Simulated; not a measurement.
# RuN+ (triplet): trial inputs and their diagnosis

2 inputs are run for RuN+ (triplet) as typed; the log has to tell whether the result can be used and what must change.

The runs use an electronic-structure code, Gaussian basis; the settings change from run to run.

16 further runs of the same task are left out: 4 for a known fault of the program, 2 that didn't finish, 10 set aside as unsound or not needed.

## 1. The geometry

The geometry is a PBE0/def2-TZVP stationary point (not a proven minimum) of the parent state, kept for this charge and spin. No spin-orbit coupling is included. Elements past krypton take def2 core potentials.

2 atoms, charge 1, spin multiplicity 3.

Atoms are counted from 1 here; the program's logs count them from 0.

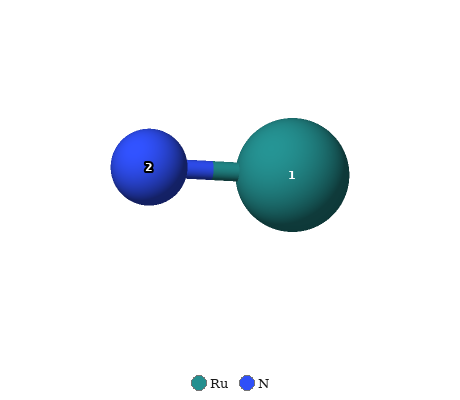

The geometry (ruthenium teal, nitrogen blue); atoms are numbered from 1 in the order of the file.

Geometry (Å):

```xyz
2

Ru    0.0000    0.0000    0.0000
N     0.0000    0.0000    1.5408
```

## 2. Try 1

The input, in.yaml:

```yaml
crystal:
  periodic: [false, false, false]
  atoms:
    - {symbol: Ru, position_ang: [0.000000, 0.000000, 0.000000]}
    - {symbol: N, position_ang: [0.000000, 0.000000, 1.540800]}
basis:
  gaussian: {orbitals: def2-SVP}
total_charge: 1
magnetization: {spin_polarized: false, initial_magnetization: 2}
correlation: {method: mp2, frozen_orbitals: {Ru: 9}}
output: {forces: true}
```

The run is started by

```console
$ dft run in.yaml --threads 1 --pin off --events-out ev --progress --plain --max-ram 2393MiB
```

Output:

```text
Functional definition: HF
  name "HF"
  cite "Fock, Z. Phys. 61, 126 (1930) doi:10.1007/BF01340294"
  parent pbe
  exchange = exact_x
  correlation = 0
Error: "frozen_orbitals" has no count for N
```

Run time: 0.03 s. Hardware: 1 thread of Arm Neoverse V2, shared host.

What is wrong: The run was refused. The frozen-orbital counts are incomplete or too large. To mend it, leave frozen_orbitals out, or give each element a count that its core has.

## 3. Try 2

The input, in.yaml:

```yaml
crystal:
  periodic: [false, false, false]
  atoms:
    - {symbol: Ru, position_ang: [0.000000, 0.000000, 0.000000]}
    - {symbol: N, position_ang: [0.000000, 0.000000, 1.540800]}
basis:
  gaussian: {orbitals: def2-SVP}
total_charge: 1
magnetization: {spin_polarized: false, initial_magnetization: 2}
correlation: {method: full_ci, electrons: valence}
scf: {omitted_lower_state_checks: [cluster_reference]}
```

Launched as before.

Output:

```text
Error: YAML parse error: error: line 10 column 23: unknown variant `full_ci`, expected one of mp2, rpa, ccsd, ccsd_t, bccd, bccd_t, ccsdt, ccsdt_q, ccsdt_q_b, ccsdtq, fci, sc_nevpt2, fic_nevpt4_sd, fic_mrcisd_q, fic_mrcisd_q_relaxed
  --> <input>:10:23
   |
 8 | total_charge: 1
 9 | magnetization: {spin_polarized: false, initial_magnetization: 2}
10 | correlation: {method: full_ci, electrons: valence}
   |                       ^ unknown variant `full_ci`, expected one of mp2, rpa, ccsd, ccsd_t, bccd, bccd_t, ccsdt, ccsdt_q, ccsdt_q_b, ccsdtq, fci, sc_nevpt2, fic_nevpt4_sd, fic_mrcisd_q, fic_mrcisd_q_relaxed
11 | scf: {omitted_lower_state_checks: [cluster_reference]}
   |
```

Run time: 0.03 s. Hardware: 1 thread of Arm Neoverse V2, shared host.

**Diagnosis.** The run was refused. The method's name isn't one that the program knows. Cure: name one from the list in the message.

## 4. Summary

```
try                 level    ended                                                  cause    time
  1  MP2 on ROHF/def2-SVP  refused  the frozen-orbital counts are incomplete or too large  0.03 s
  2    'full_ci'/def2-SVP  refused     the method's name isn't one that the program knows  0.03 s
```

2 refused.
